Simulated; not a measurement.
**LiNa− (doublet): correlated methods under varied settings at distance Li1–Na2 = 4.595 Å**

Aim: run LiNa− (doublet) at one geometry under a spread of methods and options, and see what each costs and gives.

Computed with an electronic-structure code, Gaussian basis. Level: the settings change from run to run.

38 further runs of the same task are left out: 20 for a known fault of the program, 11 that didn't finish, 7 set aside as unsound or not needed.

## (1) What is computed

The geometry derives from a PBE0/def2-TZVPD stationary point (not a proven minimum). One bond is set to the value named and the two fragments are kept rigid.

2 atoms, charge -1, spin multiplicity 2.

Atoms are counted from 1 here; the program's logs count them from 0.

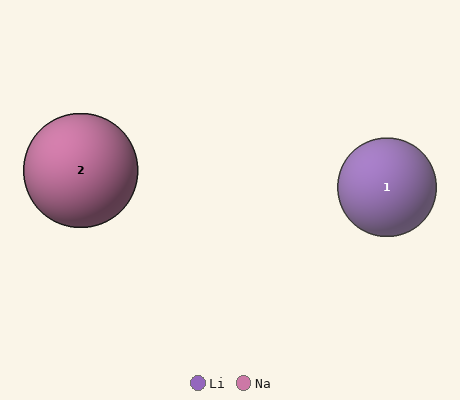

The geometry (lithium purple, sodium pink); atoms are numbered from 1 in the order of the file.

## (2) MRCISD+Q(1,9)/def2-SVP

in.yaml reads:

```yaml
crystal:
  periodic: [false, false, false]
  atoms:
    - {symbol: Li, position_ang: [0.000000, 0.000000, 0.000000]}
    - {symbol: Na, position_ang: [0.000000, 0.000000, 4.595000]}
basis:
  gaussian: {orbitals: def2-SVP}
total_charge: -1
magnetization: {spin_polarized: false, initial_magnetization: 1}
correlation: {method: fic_mrcisd_q, electrons: outside_noble_gas, active_space: {window: {electrons: 1, orbitals: 9}}}
scf: {lower_state_search: off}
```

Command:

```
> dft run in.yaml --threads 1 --pin off --events-out ev --progress --plain --max-ram 2393MiB
```

Standard output:

```text
Functional definition: HF
  name "HF"
  cite "Fock, Z. Phys. 61, 126 (1930) doi:10.1007/BF01340294"
  parent pbe
  exchange = exact_x
  correlation = 0
these checks for a lower state are left out or cut short: stability, starts, cluster_reference, orbital_swaps, neighbouring_geometries, increment
264 factors; integrals over basis functions are off by at most 3.8e-4 eV
mean field evaluation 1: about -4604.5846 eV, gradient 6.9e-1 eV
mean field evaluation 2: about -4604.5866 eV, gradient 6.7e-1 eV
mean field evaluation 4: about -4604.6054 eV, gradient 2.5e-1 eV
mean field evaluation 8: about -4604.5979 eV, gradient 2.4e-2 eV
mean field evaluation 16: about -4604.7088 eV, gradient 1.3e-6 eV
mean field -4604.70878915 eV, -169.2199268175 hartree, gradient 2.9e-6 eV, S^2 0.750000; 0 other end points of the search recorded, 0 dependent functions left out
reference -4604.70878915 eV, -169.2199268175 hartree; 8, 7 occupied and 16, 17 virtual orbitals, 264 factors
state -4604.70878915 eV, -169.2199268175 hartree
contracted CI cycle   1: correlation 0.00000000 eV, 0.0000000000 hartree, residual 2.43e0 eV
contracted CI cycle   2: correlation -0.63569855 eV, -0.0233614907 hartree, residual 1.13e0 eV
contracted CI cycle   3: correlation -0.75883581 eV, -0.0278867015 hartree, residual 4.22e-1 eV
contracted CI cycle   4: correlation -0.77626041 eV, -0.0285270438 hartree, residual 1.70e-1 eV
contracted CI cycle   5: correlation -0.78013443 eV, -0.0286694115 hartree, residual 8.83e-2 eV
contracted CI cycle   6: correlation -0.78100917 eV, -0.0287015578 hartree, residual 4.88e-2 eV
contracted CI cycle   7: correlation -0.78132248 eV, -0.0287130717 hartree, residual 2.45e-2 eV
contracted CI cycle   8: correlation -0.78138232 eV, -0.0287152705 hartree, residual 1.17e-2 eV
contracted CI cycle   9: correlation -0.78139469 eV, -0.0287157251 hartree, residual 5.29e-3 eV
contracted CI cycle  10: correlation -0.78139751 eV, -0.0287158287 hartree, residual 2.06e-3 eV
contracted CI cycle  11: correlation -0.78139787 eV, -0.0287158422 hartree, residual 8.64e-4 eV
contracted CI cycle  12: correlation -0.78139793 eV, -0.0287158442 hartree, residual 3.29e-4 eV
contracted CI cycle  13: correlation -0.78139794 eV, -0.0287158445 hartree, residual 9.52e-5 eV
contracted CI cycle  14: correlation -0.78139794 eV, -0.0287158445 hartree, residual 3.03e-5 eV
state -4604.70878915 eV, -169.2199268175 hartree; corrected -4605.65189312 eV, -169.2545852493 hartree
WARN: 8 active orbitals are nearly empty or full. The corrections depend on them more than the energy does, and are more stable in an active space without them
Total energy: -4605.65189312 eV, -169.2545852493 hartree
Checks for a lower state left out: stability, starts, cluster_reference, orbital_swaps, neighbouring_geometries, increment
```

It took 1.7 s on 1 thread of Arm Neoverse V1, shared host; peak memory 0.3 GiB.

From the report: 5 determinants; active occupations 1.00, 0.00, 0.00, 0.00, 0.00, 0.00, 0.00, 0.00, 0.00. The report marks this result as in doubt.

## (3) CISDT/def2-SVP

in.yaml reads:

```yaml
crystal:
  periodic: [false, false, false]
  atoms:
    - {symbol: Li, position_ang: [0.000000, 0.000000, 0.000000]}
    - {symbol: Na, position_ang: [0.000000, 0.000000, 4.595000]}
basis:
  gaussian: {orbitals: def2-SVP, fitting: {mean_field: def2-universal-jkfit}}
total_charge: -1
magnetization: {spin_polarized: false, initial_magnetization: 1}
correlation: {active_space: {ras: {orbitals: [1, 1, 16], electrons: 3, max_holes: 3, max_particles: 3}, fixed_orbitals: true}}
accuracy: high
output: {forces: true}
```

The command is unchanged.

Standard output:

```text
Functional definition: HF
  name "HF"
  cite "Fock, Z. Phys. 61, 126 (1930) doi:10.1007/BF01340294"
  parent pbe
  exchange = exact_x
  correlation = 0
163 factors; integrals over basis functions are off by at most 2.4e-1 eV
mean field evaluation 1: about -4604.5861 eV, gradient 6.8e-1 eV
mean field evaluation 2: about -4604.6058 eV, gradient 2.5e-1 eV
mean field evaluation 4: about -4604.6140 eV, gradient 2.2e-1 eV
mean field evaluation 8: about -4604.6778 eV, gradient 7.6e-1 eV
mean field evaluation 16: about -4602.0625 eV, gradient 4.4e0 eV
mean field evaluation 32: about -4603.3609 eV, gradient 4.0e0 eV
mean field -4604.70985277 eV, -169.2199659049 hartree, gradient 1.4e-8 eV, S^2 0.750000; 7 other end points of the search recorded, 0 dependent functions left out
reference -4604.70985277 eV, -169.2199659049 hartree; 8, 7 occupied and 16, 17 virtual orbitals, 163 factors
state -4605.55576651 eV, -169.2510526613 hartree
the calculation of the forces begins
Total energy: -4605.55576651 eV, -169.2510526613 hartree
Atom 0 at     0.000000     0.000000     0.000000 Å, force    -0.000000    -0.000000     0.214182 eV/Å
Atom 1 at     0.000000     0.000000     4.595000 Å, force     0.000000     0.000000    -0.214182 eV/Å
Dipole moment:    -0.000000    -0.000000     1.292619 e Å
```

Run time: 0.51 s. Hardware: 1 thread of Arm Neoverse V1, shared host.

From the report: 777 determinants.

## (4) CCSD/def2-mTZVP

in.yaml reads:

```yaml
crystal:
  periodic: [false, false, false]
  atoms:
    - {symbol: Li, position_ang: [0.000000, 0.000000, 0.000000]}
    - {symbol: Na, position_ang: [0.000000, 0.000000, 4.595000]}
basis:
  gaussian: {orbitals: def2-mTZVP, point_charges: [{charge: 0.50, position_ang: [4.984, 0.985, -0.812]}]}
total_charge: -1
magnetization: {spin_polarized: true, initial_magnetization: 1}
hamiltonian: {xc: {name: PBE0}}
correlation: {method: ccsd, electrons: outside_noble_gas}
```

Same command.

Standard output:

```text
Functional definition: PBE0
  name "PBE0"
  cite "Adamo & Barone, J. Chem. Phys. 110, 6158 (1999) doi:10.1063/1.478522"
  cite "Perdew, Burke & Ernzerhof, Phys. Rev. Lett. 77, 3865 (1996) doi:10.1103/PhysRevLett.77.3865"
  parent pbe
  parameter a = 0.25
  parameter kappa = 0.804
  parameter beta = 0.06672455060314922
  exchange = (1 - a)*pbe_x(kappa = kappa, mu = beta*pi^2/3) + a*exact_x
  correlation = pbe_c(beta = beta)
262 factors; integrals over basis functions are off by at most 1.9e-4 eV
mean field evaluation 1: about -4618.3118 eV, gradient 2.1e0 eV
mean field evaluation 2: about -4618.3123 eV, gradient 2.1e0 eV
mean field evaluation 4: about -4618.3870 eV, gradient 2.4e-1 eV
mean field evaluation 8: about -4618.3944 eV, gradient 2.6e-2 eV
mean field evaluation 16: about -4618.3945 eV, gradient 6.0e-5 eV
mean field evaluation 32: about -4618.2262 eV, gradient 1.2e0 eV
mean field -4618.39447958 eV, -169.7228666644 hartree, gradient 6.2e-6 eV, S^2 0.789799; 6 other end points of the search recorded, 0 dependent functions left out
6 core orbitals not correlated: weight in the atoms' cores, before any rotation towards them, 1.000 or more for the frozen orbitals, at most 0.000 for the correlated occupied ones
reference -4607.67053755 eV, -169.3287690636 hartree; 2, 1 occupied and 14, 15 virtual orbitals, 262 factors
second order -0.35433471 eV of doubles, -0.04140502 eV of singles
cycle   1  -0.52272973 eV  change   -1.3e-1 eV  update   6.5e-2
cycle   2  -0.60383539 eV  change   -8.1e-2 eV  update   3.6e-2
cycle   3  -0.62269238 eV  change   -1.9e-2 eV  update   1.9e-2
cycle   4  -0.63632179 eV  change   -1.4e-2 eV  update   9.7e-3
cycle   5  -0.63247041 eV  change    3.9e-3 eV  update   3.8e-3
cycle   6  -0.63656155 eV  change   -4.1e-3 eV  update   2.4e-3
cycle   7  -0.63524113 eV  change    1.3e-3 eV  update   1.6e-3
cycle   8  -0.63514881 eV  change    9.2e-5 eV  update   8.7e-4
cycle   9  -0.63575791 eV  change   -6.1e-4 eV  update   4.3e-4
cycle  10  -0.63551408 eV  change    2.4e-4 eV  update   1.8e-4
cycle  11  -0.63553643 eV  change   -2.2e-5 eV  update   6.9e-5
cycle  12  -0.63553697 eV  change   -5.4e-7 eV  update   2.2e-5
cycle  13  -0.63553606 eV  change    9.0e-7 eV  update   8.4e-6
cycle  14  -0.63553568 eV  change    3.9e-7 eV  update   3.1e-6
Total energy: -4608.30607323 eV, -169.3521245690 hartree
```

Wall time 1.6 s (1 thread of Arm Neoverse V1, shared host).

From the report: ⟨S²⟩ of the determinant 0.790 (pure doublet: 0.75); correlation -0.6355 eV; T1 0.035; largest double amplitude 0.14. The orbitals are Kohn-Sham ones, so correlation energy and T1 don't compare with those on Hartree-Fock orbitals.

## (5) BCCD on UHF/6-31G*

in.yaml reads:

```yaml
crystal:
  periodic: [false, false, false]
  atoms:
    - {symbol: Li, position_ang: [0.000000, 0.000000, 0.000000]}
    - {symbol: Na, position_ang: [0.000000, 0.000000, 4.595000]}
basis:
  gaussian: {orbitals: "6-31G*"}
total_charge: -1
magnetization: {spin_polarized: true, initial_magnetization: 1}
hamiltonian: {pseudopotentials: {relativity: none}}
correlation: {method: bccd, electrons: outside_noble_gas}
```

Launched as before.

Standard output:

```text
Functional definition: HF
  name "HF"
  cite "Fock, Z. Phys. 61, 126 (1930) doi:10.1007/BF01340294"
  parent pbe
  exchange = exact_x
  correlation = 0
300 factors; integrals over basis functions are off by at most 2.0e-4 eV
mean field evaluation 1: about -4605.9380 eV, gradient 1.2e0 eV
mean field evaluation 2: about -4605.9391 eV, gradient 1.2e0 eV
mean field evaluation 4: about -4606.1926 eV, gradient 9.4e-1 eV
mean field evaluation 8: about -4606.4166 eV, gradient 1.0e-1 eV
mean field evaluation 16: about -4605.8554 eV, gradient 1.7e0 eV
mean field evaluation 32: about -4606.0070 eV, gradient 9.1e-1 eV
mean field evaluation 64: about -4606.2137 eV, gradient 4.4e-5 eV
mean field evaluation 96: about -4606.4178 eV, gradient 4.4e-2 eV
mean field evaluation 128: about -4606.2136 eV, gradient 2.4e-2 eV
mean field evaluation 160: about -4605.2304 eV, gradient 1.3e-2 eV
mean field evaluation 192: about -4605.0633 eV, gradient 2.6e-1 eV
mean field evaluation 224: about -4605.2583 eV, gradient 9.4e-3 eV
mean field evaluation 256: about -4604.9526 eV, gradient 4.4e-1 eV
mean field evaluation 288: about -4605.0020 eV, gradient 3.9e-1 eV
mean field evaluation 320: about -4605.0722 eV, gradient 4.3e-1 eV
mean field evaluation 352: about -4604.8954 eV, gradient 7.1e-4 eV
mean field evaluation 384: about -4605.2494 eV, gradient 1.1e-1 eV
mean field -4606.41796881 eV, -169.2827380116 hartree, gradient 1.7e-6 eV, S^2 1.277214; 19 other end points of the search recorded, 0 dependent functions left out
determinant -4606.41796881 eV, -169.2827380116 hartree, with singles and doubles -4607.01918220 eV, -169.3048321961 hartree
determinant -4606.21370727 eV, -169.2752315382 hartree, with singles and doubles -4606.85321593 eV, -169.2987330481 hartree
determinant -4606.20253836 eV, -169.2748210884 hartree, with singles and doubles -4606.85436435 eV, -169.2987752518 hartree
determinant -4605.25834169 eV, -169.2401225009 hartree, with singles and doubles -4606.10166338 eV, -169.2711140015 hartree
determinant -4605.23051714 eV, -169.2390999677 hartree, with singles and doubles -4606.14632877 eV, -169.2727554243 hartree
determinant -4605.08551173 eV, -169.2337711170 hartree, with singles and doubles -4605.67597404 eV, -169.2554702065 hartree
determinant -4604.97751616 eV, -169.2298023528 hartree, with singles and doubles -4605.63303502 eV, -169.2538922268 hartree
determinant -4604.89541332 eV, -169.2267851293 hartree, with singles and doubles -4605.57218973 eV, -169.2516562035 hartree
determinant -4606.41796881 eV, -169.2827380116 hartree, with singles and doubles -4607.05016107 eV, -169.3059706487 hartree
determinant -4606.21370727 eV, -169.2752315382 hartree, with singles and doubles -4606.95923853 eV, -169.3026293067 hartree
determinant -4606.20253836 eV, -169.2748210884 hartree, with singles and doubles -4606.97282802 eV, -169.3031287113 hartree
6 core orbitals not correlated: weight in the atoms' cores, before any rotation towards them, 1.000 or more for the frozen orbitals, at most 0.000 for the correlated occupied ones
reference -4606.41796881 eV, -169.2827380116 hartree; 2, 1 occupied and 26, 27 virtual orbitals, 300 factors
second order -0.24890885 eV of doubles, -0.00000000 eV of singles
cycle   1  -0.67844779 eV  change   -4.6e-2 eV  update   4.4e-2
cycle   2  -0.63777650 eV  change    4.1e-2 eV  update   2.0e-2
cycle   3  -0.62080697 eV  change    1.7e-2 eV  update   8.0e-3
cycle   4  -0.61818300 eV  change    2.6e-3 eV  update   3.0e-3
cycle   5  -0.61899124 eV  change   -8.1e-4 eV  update   1.1e-3
cycle   6  -0.61923110 eV  change   -2.4e-4 eV  update   4.7e-4
cycle   7  -0.61923026 eV  change    8.3e-7 eV  update   2.6e-4
cycle   8  -0.61925486 eV  change   -2.5e-5 eV  update   1.7e-4
cycle   9  -0.61923773 eV  change    1.7e-5 eV  update   1.2e-4
cycle  10  -0.61917821 eV  change    6.0e-5 eV  update   9.0e-5
cycle  11  -0.61916328 eV  change    1.5e-5 eV  update   5.9e-5
cycle  12  -0.61916985 eV  change   -6.6e-6 eV  update   3.9e-5
cycle  13  -0.61917243 eV  change   -2.6e-6 eV  update   3.0e-5
cycle  14  -0.61917832 eV  change   -5.9e-6 eV  update   1.8e-5
cycle  15  -0.61918860 eV  change   -1.0e-5 eV  update   1.0e-5
cycle  16  -0.61919269 eV  change   -4.1e-6 eV  update   4.9e-6
cycle  17  -0.61919214 eV  change    5.5e-7 eV  update   2.1e-6
Total energy: -4607.03716095 eV, -169.3054929030 hartree
```

Run time: 2 s. Hardware: 1 thread of Arm Neoverse V1, shared host.

From the report: ⟨S²⟩ of the determinant 1.277 (pure doublet: 0.75); correlation -0.6192 eV; largest double amplitude 0.18. The determinant is far from a pure spin state, so its energy mixes those of several spin states (harmless only where they are near-degenerate, as at dissociation).

## (6) The runs in one table

 † marks a result that the program doubts.

```
                                                    level         correlated  functions  energy (eV)    time
                                 MRCISD+Q(1,9)/def2-SVP †  outside noble gas         24   -4605.6519   1.7 s
                                           CISDT/def2-SVP  outside noble gas         24   -4605.5558  0.51 s
CCSD/def2-mTZVP (beside a point charge, on PBE0 orbitals)  outside noble gas         22   -4608.3061   1.6 s
                                       BCCD on UHF/6-31G*  outside noble gas         34   -4607.0372     2 s
```

## (7) What came out

| quantity | value |
| --- | --- |
| runs | 4 |
| quickest | CISDT/def2-SVP, 0.51 s |
| slowest | BCCD on UHF/6-31G*, 2 s |

In words: Total energies in different bases, with other cores or another treatment of relativity can't be set against each other. BCCD on UHF/6-31G* took 4 times as long as CISDT/def2-SVP; the jobs differ in more than the method.
